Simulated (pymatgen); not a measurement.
# Diffraction lines of Fe₅B₂Si

Fe₅B₂Si is tetragonal, space group I4/mcm (No. 140). This is a computed pattern, not a measured one: kinematic X-ray intensities for Co Kα radiation (1.7903 Å) from 0° to 85°, with the atoms at rest and neutral spherical atoms. Lines under 2 % of the strongest are left out. Each line is drawn as a peak 0.27° wide.

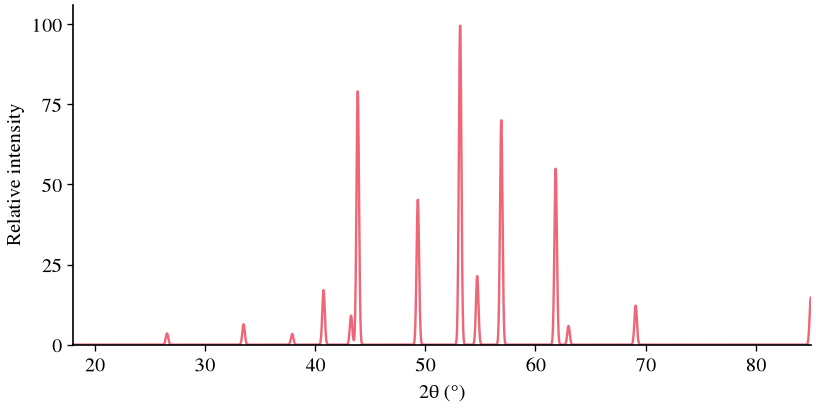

**(310) stands at 61.83° and (004) at 40.77°. What are a and c of this tetragonal cell?** (310) gives a = d√(h² + k²) = 1.742 × 3.162 = 5.51 Å; (004) gives c = 4d = 4 × 2.570 = 10.28 Å.

**Where would the line at 56.90° stand with Mo Kα radiation (0.71073 Å)?** The spacing stays at 1.879 Å, so sin θ = 0.71073 / (2 × 1.879) = 0.1891 and 2θ = 21.8°.

**What d belongs to the highest line, at 2θ = 53.16°?** d = λ / (2 sin θ) = 1.7903 / (2 × sin 26.580°) = 2.001 Å; the planes are (213).

Run time: 1.5 s on 1 thread of Arm Neoverse V1, shared host (pymatgen, X-ray powder pattern, Fe5SiB2).
